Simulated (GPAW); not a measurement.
# Energy loss in CsSnBr₃ at growing momentum

CsSnBr₃ in the cubic space group Pm3̄m, with a = 5.839 Å. GPAW computed the loss function with PBE in the random-phase approximation, with local fields, on 5 × 5 × 5 k-points and with Lorentzian lines of 0.30 eV full width. Each curve belongs to one momentum that the fast electron hands over, and is widened by a Gaussian of 0.8 eV, much as a spectrometer would do.

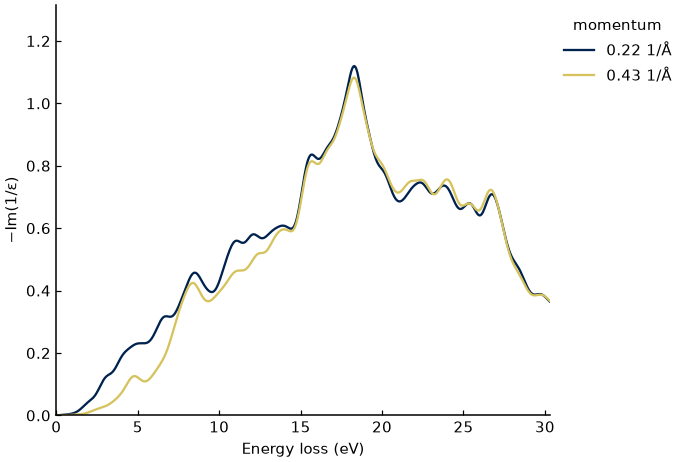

```
momentum (1/Å)  highest point (eV)  its height
          0.22                18.3        1.12
          0.43                18.3        1.08
```

The highest point hardly moves, staying within 0.1 eV, while its height goes from 1.12 to 1.08. The momentum points along a cube edge.

Small ripples in the curves can come from the mesh.

Measured cost of this study's runs, whether or not they are used above (GPAW, PBE, CsSnBr3, 5 atoms, cutoff 500 eV), all on 1 thread of Arm Neoverse V2, shared host:

| run | k-mesh | local-field cutoff | wall time |
| --- | --- | --- | --- |
| SCF | 4×4×4 | – | 15 s |
| states at fixed density | 5×5×5 | – | 10 min |
| loss spectrum | 5×5×5 | 50 eV | 75 s |

Each time is that of one step. Some steps read the files of earlier runs, which need not all be listed here.
